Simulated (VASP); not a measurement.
# Electronic density of states of TiC

TiC in the cubic space group Fm3̄m, with a = 4.333 Å. Computed with r²SCAN in VASP (a plane-wave cutoff of 520 eV and 18 × 18 × 18 k-points). The cell was relaxed with r²SCAN. Zero is the Fermi level.

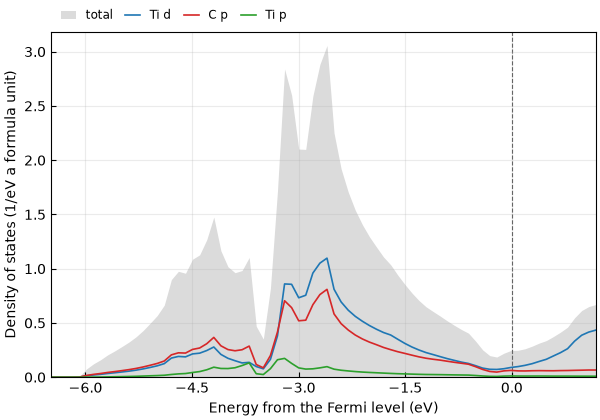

At the Fermi level there are 0.25 states per eV and formula unit; within 0.3 eV of it the states are a mix of Ti d (40 %) and C p (25 %). The filled states reach without a break from zero down to about −6.0 eV and hold 6 electrons a formula unit. The run's other 10 electrons a formula unit lie deeper. The curves by orbital and the shares of the total count only what lies inside spheres round the atoms; the rest lies between them.

Run time: 2.2 min on 2 MPI ranks of Intel Xeon Platinum 8175M at 2.50GHz (Skylake/Cascade Lake), shared host (VASP, SCF and DOS, r2SCAN, TiC, 2 atoms, k-mesh 18×18×18, cutoff 520 eV).
